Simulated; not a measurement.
# SiH₄ (singlet): correlated methods under varied settings at distance H1–H2 along a hydrogen transfer = 1.394 Å

Aim: run SiH₄ (singlet) at one geometry under a spread of methods and options, and see what each costs and gives.

Method: the settings change from run to run; program: unnamed code, Gaussian basis.

8 further runs of the same task are left out: 1 for a mislabelled method, 6 that didn't finish, 1 set aside as unsound or not needed.

**1. The system**

The geometry derives from fragments relaxed apart (PBE0/def2-TZVP) and kept rigid, so it is no stationary point. A hydrogen atom is moved between rigid fragments.

5 atoms, charge 0, spin multiplicity 1.

Atoms are counted from 1 here; the program's logs count them from 0.

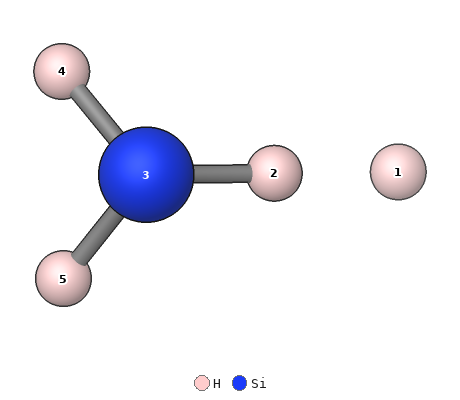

The geometry (hydrogen pink, silicon blue); atoms are numbered from 1 in the order of the file.

**2. NEVPT2(4,4)/def2-SVP**

Contents of in.yaml:

```yaml
crystal:
  periodic: [false, false, false]
  atoms:
    - {symbol: H, position_ang: [-2.738293, 0.054876, 0.000000]}
    - {symbol: H, position_ang: [-1.344293, 0.054876, 0.000000]}
    - {symbol: Si, position_ang: [0.095707, 0.054876, 0.000000]}
    - {symbol: H, position_ang: [0.707888, -0.819409, 1.090012]}
    - {symbol: H, position_ang: [0.707888, -0.819409, -1.090012]}
basis:
  gaussian: {orbitals: def2-SVP}
hamiltonian: {pseudopotentials: {relativity: scalar}}
correlation: {method: sc_nevpt2, electrons: valence, active_space: {window: {electrons: 4, orbitals: 4}, states: [{multiplicity: 1, weights: [1, 1, 1, 0.5]}]}}
accuracy: high
```

On the command line:

```console
$ dft run in.yaml --threads 1 --pin off --events-out ev --progress --plain --max-ram 2393MiB
```

The program printed, cut to the lines that bear on the results:

```text
Functional definition: HF
  name "HF"
  cite "Fock, Z. Phys. 61, 126 (1930) doi:10.1007/BF01340294"
  parent pbe
[...]
728 factors; integrals over basis functions are off by at most 3.3e-9 eV
[...]
mean field -7931.48173953 eV, -291.4765777764 hartree, gradient 2.2e-8 eV, S^2 0.000000; 0 other end points of the search recorded, 0 dependent functions left out; unrestricted orbitals would lower it
reference -7931.48173953 eV, -291.4765777764 hartree; 9, 9 occupied and 29, 29 virtual orbitals, 728 factors
state -7933.63115836 eV, -291.5555674615 hartree
state -7929.39139054 eV, -291.3997588679 hartree
state -7928.72620769 eV, -291.3753138489 hartree
state -7924.54618235 eV, -291.2217007510 hartree
state -7933.63115836 eV, -291.5555674615 hartree; corrected -7936.42255692 eV, -291.6581494664 hartree
state -7929.39139054 eV, -291.3997588679 hartree; corrected -7932.51808671 eV, -291.5146628328 hartree
state -7928.72620769 eV, -291.3753138489 hartree; corrected -7931.72399991 eV, -291.4854806812 hartree
state -7924.54618235 eV, -291.2217007510 hartree; corrected -7927.87744568 eV, -291.3441224203 hartree
state -7933.07402523 eV, -291.5350931965 hartree
state -7928.60545500 eV, -291.3708762696 hartree
state -7927.93236793 eV, -291.3461407758 hartree
state -7926.22704058 eV, -291.2834711516 hartree
state -7933.07402523 eV, -291.5350931965 hartree; corrected -7936.24242801 eV, -291.6515298509 hartree
state -7928.60545500 eV, -291.3708762696 hartree; corrected -7932.10630900 eV, -291.4995302812 hartree
state -7927.93236793 eV, -291.3461407758 hartree; corrected -7931.47316860 eV, -291.4762628006 hartree
state -7926.22704058 eV, -291.2834711516 hartree; corrected -7930.94930756 eV, -291.4570112621 hartree
state -7933.07402523 eV, -291.5350931965 hartree; corrected -7936.24242801 eV, -291.6515298509 hartree
state -7928.60545500 eV, -291.3708762696 hartree; corrected -7932.10630900 eV, -291.4995302812 hartree
state -7927.93236793 eV, -291.3461407758 hartree; corrected -7931.47316860 eV, -291.4762628006 hartree
state -7926.22704058 eV, -291.2834711516 hartree; corrected -7930.94930756 eV, -291.4570112621 hartree
WARN: the results are in doubt because another end's mean lies 0.370 eV lower, and its corrected mean 0.198 eV higher
Total energy: -7932.94187411 eV, -291.5302367325 hartree
Relativity: scalar
In doubt: another end's mean lies 0.370 eV lower, and its corrected mean 0.198 eV higher
```

It took 1.5 s on 1 thread of Arm Neoverse V2, shared host.

From the report: 36 determinants; active occupations (of the averaged states) 1.75, 1.19, 1.03, 0.03. The program marks this result as in doubt; its last lines say why.

**3. CISDT/STO-3G**

Contents of in.yaml:

```yaml
crystal:
  periodic: [false, false, false]
  atoms:
    - {symbol: H, position_ang: [-2.738293, 0.054876, 0.000000]}
    - {symbol: H, position_ang: [-1.344293, 0.054876, 0.000000]}
    - {symbol: Si, position_ang: [0.095707, 0.054876, 0.000000]}
    - {symbol: H, position_ang: [0.707888, -0.819409, 1.090012]}
    - {symbol: H, position_ang: [0.707888, -0.819409, -1.090012]}
basis:
  gaussian: {orbitals: STO-3G}
correlation: {active_space: {ras: {orbitals: [4, 0, 4], electrons: 8, max_holes: 3, max_particles: 3}, fixed_orbitals: true}}
output: {forces: true}
```

Launched as before.

The program printed, cut to the lines that bear on the results:

```text
Functional definition: HF
  name "HF"
  cite "Fock, Z. Phys. 61, 126 (1930) doi:10.1007/BF01340294"
  parent pbe
[...]
142 factors; integrals over basis functions are off by at most 3.8e-5 eV
[...]
mean field -7826.19533216 eV, -287.6073736712 hartree, gradient 2.9e-6 eV, S^2 0.000000; 0 other end points of the search recorded, 0 dependent functions left out
reference -7826.19533216 eV, -287.6073736712 hartree; 9, 9 occupied and 4, 4 virtual orbitals, 142 factors
state -7830.40419026 eV, -287.7620463533 hartree
[...]
Total energy: -7830.40419026 eV, -287.7620463533 hartree
Atom 0 at    -2.738293     0.054876     0.000000 Å, force     0.345078    -0.269081    -0.000000 eV/Å
Atom 1 at    -1.344293     0.054876     0.000000 Å, force    -2.022552     0.215268    -0.000000 eV/Å
Atom 2 at     0.095707     0.054876     0.000000 Å, force     3.860535    -2.324606     0.000000 eV/Å
Atom 3 at     0.707888    -0.819409     1.090012 Å, force    -1.091530     1.189210    -0.605017 eV/Å
Atom 4 at     0.707888    -0.819409    -1.090012 Å, force    -1.091530     1.189210     0.605017 eV/Å
Dipole moment:     0.026492     0.153160    -0.000000 e Å
```

Wall time 0.12 s (1 thread of Arm Neoverse V2, shared host).

From the report: 789 determinants.

**4. CISD/cc-pVDZ**

Changes to in.yaml since step 3:

```diff
@@ -9,4 +9,3 @@
 basis:
-  gaussian: {orbitals: STO-3G}
-correlation: {active_space: {ras: {orbitals: [4, 0, 4], electrons: 8, max_holes: 3, max_particles: 3}, fixed_orbitals: true}}
-output: {forces: true}
+  gaussian: {orbitals: cc-pVDZ}
+correlation: {active_space: {ras: {orbitals: [4, 0, 29], electrons: 8, max_holes: 2, max_particles: 2}, fixed_orbitals: true}}
```

Same command.

The program printed:

```text
Functional definition: HF
  name "HF"
  cite "Fock, Z. Phys. 61, 126 (1930) doi:10.1007/BF01340294"
  parent pbe
  exchange = exact_x
  correlation = 0
357 factors; integrals over basis functions are off by at most 1.9e-3 eV
mean field evaluation 1: about -7918.7308 eV, gradient 8.6e0 eV
mean field evaluation 2: about -7918.7321 eV, gradient 8.6e0 eV
mean field evaluation 4: about -7919.1550 eV, gradient 6.8e-1 eV
mean field evaluation 8: about -7919.1575 eV, gradient 3.2e-4 eV
mean field -7919.15753266 eV, -291.0236715276 hartree, gradient 1.2e-6 eV, S^2 0.000000; 0 other end points of the search recorded, 0 dependent functions left out
reference -7919.15753266 eV, -291.0236715276 hartree; 9, 9 occupied and 29, 29 virtual orbitals, 357 factors
state -7924.05224265 eV, -291.2035488019 hartree
Total energy: -7924.05224265 eV, -291.2035488019 hartree
```

Run time: 0.42 s. Hardware: 1 thread of Arm Neoverse V2, shared host.

From the report: 9,461 determinants.

**5. CISD/cc-pVTZ**

Changes to in.yaml since step 4:

```diff
@@ -9,3 +9,4 @@
 basis:
-  gaussian: {orbitals: cc-pVDZ}
-correlation: {active_space: {ras: {orbitals: [4, 0, 29], electrons: 8, max_holes: 2, max_particles: 2}, fixed_orbitals: true}}
+  gaussian: {orbitals: cc-pVTZ}
+correlation: {active_space: {ras: {orbitals: [4, 0, 81], electrons: 8, max_holes: 2, max_particles: 2}, fixed_orbitals: true}}
+accuracy: high
```

The command is unchanged.

The program printed:

```text
Functional definition: HF
  name "HF"
  cite "Fock, Z. Phys. 61, 126 (1930) doi:10.1007/BF01340294"
  parent pbe
  exchange = exact_x
  correlation = 0
1465 factors; integrals over basis functions are off by at most 3.2e-9 eV
mean field evaluation 1: about -7919.0858 eV, gradient 9.1e0 eV
mean field evaluation 2: about -7919.0880 eV, gradient 9.1e0 eV
mean field evaluation 4: about -7919.5902 eV, gradient 8.0e-1 eV
mean field evaluation 8: about -7919.5935 eV, gradient 6.3e-4 eV
mean field -7919.59352385 eV, -291.0396939080 hartree, gradient 2.4e-8 eV, S^2 0.000000; 0 other end points of the search recorded, 0 dependent functions left out
reference -7919.59352385 eV, -291.0396939080 hartree; 9, 9 occupied and 81, 81 virtual orbitals, 1465 factors
state -7925.02960787 eV, -291.2394663113 hartree
Total energy: -7925.02960787 eV, -291.2394663113 hartree
```

Run time: 6 s. Hardware: 1 thread of Arm Neoverse V2, shared host; peak memory 0.39 GiB.

From the report: 73,013 determinants.

**6. All runs side by side**

 † marks a result that the program doubts.

| level | correlated | functions | energy (eV) | time |
| --- | --- | --- | --- | --- |
| NEVPT2(4,4)/def2-SVP (mean of several states, relativity set) † | valence | 38 | -7932.9419 | 1.5 s |
| CISDT/STO-3G | valence | 13 | -7830.4042 | 0.12 s |
| CISD/cc-pVDZ | valence | 38 | -7924.0522 | 0.42 s |
| CISD/cc-pVTZ | outside noble gas | 90 | -7925.0296 | 6 s |

**7. Summary of results**

| quantity | value |
| --- | --- |
| runs | 4 |
| quickest | CISDT/STO-3G, 0.12 s |
| slowest | CISD/cc-pVTZ, 6 s |

In words: Total energies in different bases, with other cores or another treatment of relativity can't be set against each other. CISD/cc-pVTZ took 50 times as long as CISDT/STO-3G; the jobs differ in more than the method.
